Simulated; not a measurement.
**ZnSe (F-43m): levels without and with spin-orbit coupling**

A script is to give the levels without and with spin-orbit coupling; the system is ZnSe (F-43m).

All numbers are computed with an electronic-structure code, driven from Python. The levels of theory stand in the script.

**Experimental background.**

From “Alloy Disordering Effects on the Thermal Conductivity and Energy Gap Temperature Dependence of Cd1−xZnxSe Ternary Crystals Grown by the Bridgman Method”, 2023, pmc:10253836, for a bulk crystal of ZnSe at 300 K: band gap 2.695 ± 0.003 eV (an exciton energy, a little under the gap).

How close the calculation comes is told below.

## (1) Starting point

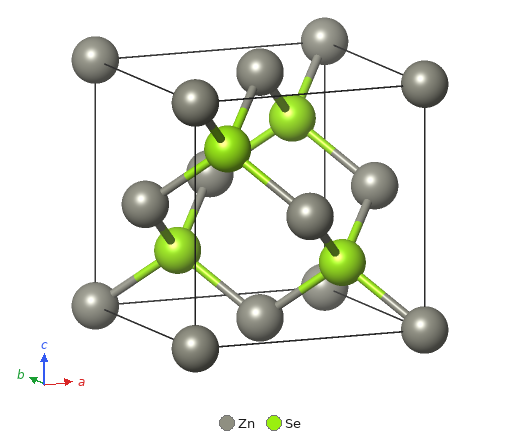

The starting structure, viewed slightly off an axis; zinc grey, selenium green. The cell is the conventional one. Atoms on cell faces are repeated.

Input file znse.vasp:

```text
ZnSe
1.0
   0.00000000    2.83380000    2.83380000
   2.83380000    0.00000000    2.83380000
   2.83380000    2.83380000    0.00000000
Zn Se
1 1
Direct
   0.00000000    0.00000000    0.00000000
   0.25000000    0.25000000    0.25000000
```

## (2) The code

znse_soc.py reads:

```python
'''Levels of ZnSe without and with spin-orbit coupling.'''

import dft as az
from ase.io import read

SMEARING = 'fixed'
CUTOFF = 450
XC = 'pbe'

atoms = read('znse.vasp', format='vasp')
znse = az.Crystal.from_ase(atoms)

base = (
    znse.calculation()
    .occupations(SMEARING)  # no smearing
    .basis(CUTOFF)
    .functional(XC)
    .kpoints(6)
    .band_table()  # levels at the mesh points
)
for label, variant in (('scalar-relativistic', base), ('spin-orbit', base.spin(soc=True))):
    r = variant.run().report
    zero = r['band_edges_ev'][0] if r.get('band_edges_ev') else r['fermi_energy_ev']
    near = [round(e - zero, 3) for e in r['eigenvalues_ev'][0] if abs(e - zero) < 3]
    print(label)
    print('  band edges (eV):', [round(e, 3) for e in r.get('band_edges_ev') or []] or 'none reported')
    print('  levels at k =', r['kpoints_frac'][0], 'within 3 eV of the zero:', near)
```

## (3) The calls as engine input

The engine receives this input (first run):

```yaml
crystal:
  lattice:
    - [0.0, 2.8338, 2.8338]
    - [2.8338, 0.0, 2.8338]
    - [2.8338, 2.8338, 0.0]
  atoms:
    - { symbol: Zn, position: [0.0, 0.0, 0.0] }
    - { symbol: Se, position: [0.25, 0.25, 0.25] }
basis:
  ecutwfc: 450.0
kpoints:
  mp_grid:
    grid: [6, 6, 6]
hamiltonian:
  xc: pbe
scf:
  occupations:
    method: fixed
output:
  eigenvalues: true
```

## (4) Running it

Run with:

```bash
> python znse_soc.py
```

What it wrote:

```text
scalar-relativistic
  band edges (eV): [6.781, 8.068]
  levels at k = [0.0, 0.0, 0.0] within 3 eV of the zero: [-0.0, -0.0, 0.0, 1.287]
spin-orbit
  band edges (eV): [6.907, 8.07]
  levels at k = [0.0, 0.0, 0.0] within 3 eV of the zero: [-0.382, -0.382, -0.0, -0.0, -0.0, 0.0, 1.162, 1.162]
```

Wall time 3.4 s (1 thread of AMD EPYC 9R45 (Zen 5), shared host); peak memory 0.62 GiB.

## (5) What changed from run to run

The engine's inputs for the other runs:

Run 2, against run 1:

```diff
@@ -15,0 +16,3 @@
+magnetization:
+  noncollinear: true
+  spin_orbit: true
```

## (6) What each run gave

From the records of these 2 runs:

| run | spin-orbit | energy (eV/atom) | gap on the mesh (eV) | iterations in all | CPU time (s) |
| --- | --- | --- | --- | --- | --- |
| 1 | not set | -4394.7612 | 1.29 | 6 | 0.44 |
| 2 | yes | -4394.8768 | 1.16 | 8 | 2.3 |

Totals under unlike functionals or potentials can't be compared directly.

## (7) Summary of results

```
       quantity                                                                     value
  runs compared                                                                         2
gap on the mesh  1.16 (with spin-orbit coupling) to 1.29 eV (without spin-orbit coupling)
```

In words: The gap on the mesh runs from 1.16 eV (with spin-orbit coupling) to 1.29 eV (without spin-orbit coupling). A measured gap of ZnSe is 2.695 eV (an exciton energy, a little under the gap; 300 K; “Alloy Disordering Effects on the Thermal Conductivity and Energy Gap Temperature Dependence of Cd1−xZnxSe Ternary Crystals Grown by the Bridgman Method”, 2023, pmc:10253836); the calculated 1.16 eV misses it by -56.9 %. So large a miss can be the level of theory's own, or it may mean another phase, state or a wrong row. That is the last level (with spin-orbit coupling). The misses by level, with CPU time: without spin-orbit coupling -52 % (0.44 s); with spin-orbit coupling -57 % (2.3 s). Semilocal functionals underestimate gaps, the main cause of their shortfall. The calculations hold no temperature or excitons, and read the gap on the mesh alone. Caveats:
- The computed bands are complete only to about 5.7 eV above the Fermi level.
- Gaps and levels are Kohn-Sham values on a finite set of k-points.
- With spin-orbit coupling each level holds one electron and, with inversion or at time-reversal points, comes in pairs; a window in energy can cut a split set.
